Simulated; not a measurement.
NaFeO2, space group R-3m: site moment.

Computed with an electronic-structure code: PBEsol with U = 4.5 eV on Fe d; plane-wave spin-polarised DFT, collinear, PAW, self-consistent single point; PAW set soft_1. Run with cutoff 420 eV, 10×5×10 k-mesh, Fermi-Dirac occupations, smearing width 0.05 eV, search for lower states off, initial order antiferro q=(0,1/2,1/2) +-, supercell matrix ([1, 0, 0], [0, 2, 0], [0, 1, 1]), start orbitals matrices of the lowest run so far, PAW set soft 1, starting moments 0 0 4 -4 0 0 0 0 μB. The program's warnings: symmetry narrowed by occupation matrices. Functional: PBEsol with U = 4.5 eV on Fe d. The state is antiferromagnetic and need not be the lowest. The cell is a database entry; whether it is the phase that this substance takes at low temperature was not checked, so the results belong to this structure alone. The program's own search for lower states was off in the run that this rests on.

The database entry behind the starting cell differs from later determinations by our own check (an axis about 1.0 % short against later determinations), so it need not match the best structure at ambient conditions.

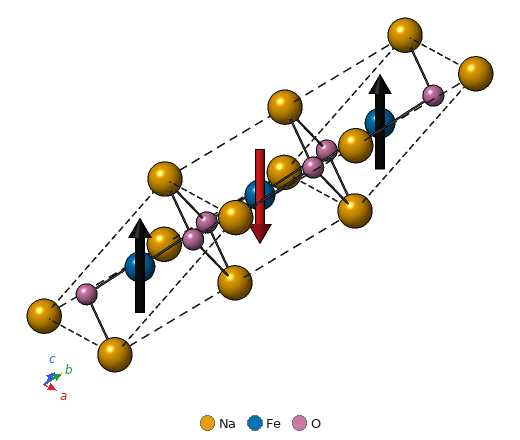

Site moment as arrows, the longest 3.82 μB. Up and down stand for the sign. Arrows give size and sign along the axis of quantisation, drawn up and down the page. The two directions have two colours. Bonds to atoms that aren't drawn are left out. Some periodic images of atoms are drawn too.

**Question.** What are the main numbers here, and why do they look so?

Of the site moment by atom, the largest in size is 3.82 μB, on Fe3. Opposed moments of equal size cancel, so the cell has no net moment. Symmetry leaves 3 kinds of site among the 8 atoms, and equivalent atoms carry values of equal size.

Run time: 22 s on 4 threads of Arm Neoverse V2, shared host (SCF, PBEsol+U, spin-polarised, NaFeO2, 8 atoms, k-mesh 10×5×10, cutoff 420 eV).

[Hosts, paths, dates, database ids (printed as entryN), source tags and the programs' standing remarks are cut or masked in the printed files.]

[Where a cell is said to come from a database of computed structures, the database is the Materials Project.]
